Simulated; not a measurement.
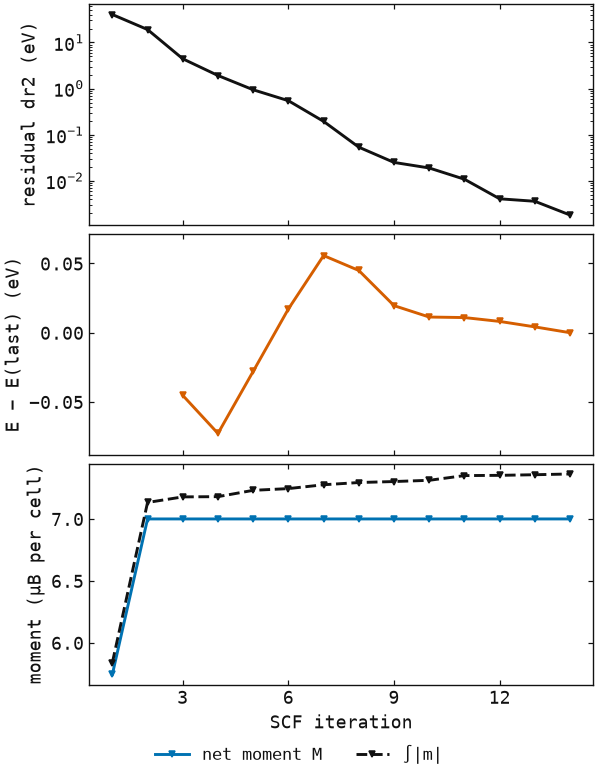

The plot shows the SCF iterations of a calculation: density residual dr2, Harris–Foulkes energy less its last value, magnetic moments. dr2 is the charge part; the magnetisation has a residual of its own. The first two energies lie far off the scale and aren't drawn.

Program: an electronic-structure code.

```
crystal:
  lattice:
    - [5.6859962178, -2.915118739, 0.0]
    - [5.6859962178, 2.915118739, 0.0]
    - [0.0, 0.0, 5.0093734682]
  atoms:
    - { symbol: Na, position: [0.1539959143, 0.5134794618, 0.4862293862] }
    - { symbol: Na, position: [0.4865205382, 0.8460040857, 0.4862293862] }
    - { symbol: Na, position: [0.8460040857, 0.4865205382, 0.9862293862] }
    - { symbol: Fe, position: [0.1746962146, 0.8253037854, 0.9521077131], spin: 3.19 }
    - { symbol: Fe, position: [0.8253037854, 0.1746962146, 0.4521077131], spin: 3.19 }
    - { symbol: O, position: [0.1454315609, 0.5750212682, 0.0094641542], spin: 0.21 }
    - { symbol: O, position: [0.5750212682, 0.1454315609, 0.5094641542], spin: 0.21 }
    - { symbol: O, position: [0.4249787318, 0.8545684391, 0.0094641542], spin: 0.21 }
    - { symbol: O, position: [0.8545684391, 0.4249787318, 0.5094641542], spin: 0.21 }
    - { symbol: O, position: [0.1226727024, 0.8773272976, 0.5985022061], spin: 0.17 }
    - { symbol: O, position: [0.8773272976, 0.1226727024, 0.0985022061], spin: 0.17 }
basis:
  ecutwfc: 500
kpoints:
  mp_grid: { grid: [4, 4, 4] }
hamiltonian:
  xc: r2scan
scf:
  occupations: { method: gaussian, width: 0.1 }
  lower_state_search: "off"
output:
  forces: true
  stress: true
  eigenvalues: true
  populations: true
magnetization:
  spin_polarized: true
```

Run as:
```bash
dft run input.yaml --threads 2 --pin off --max-ram 5120MiB --backend cpu --events-out ev --progress --plain --runs-dir out
```

> How did this run end?

It did not finish: the time limit cut it off after 14 iterations. The residual is still falling at the last step (down to 1.8 × 10⁻³). The program keeps the magnetisation out of the quasi-Newton mixer until iteration 10 and then restarts the mixer with it.

> What is the residual at the start and at the end?

It starts near 40 and ends near 2 × 10⁻³ eV.

> What happens to the magnetisation?

The net moment goes from 5.7 to 7.0 μB per cell, though in an unconverged run this needn't be final.

Cost: the r2SCAN single point behind this (11 atoms in its input) was stopped at its time limit after 60 s of wall time on 2 threads of Intel Xeon Platinum 8375C (Ice Lake), with a peak memory of 1.2 GiB. The host was shared, so the time is rough. The program was a development build.
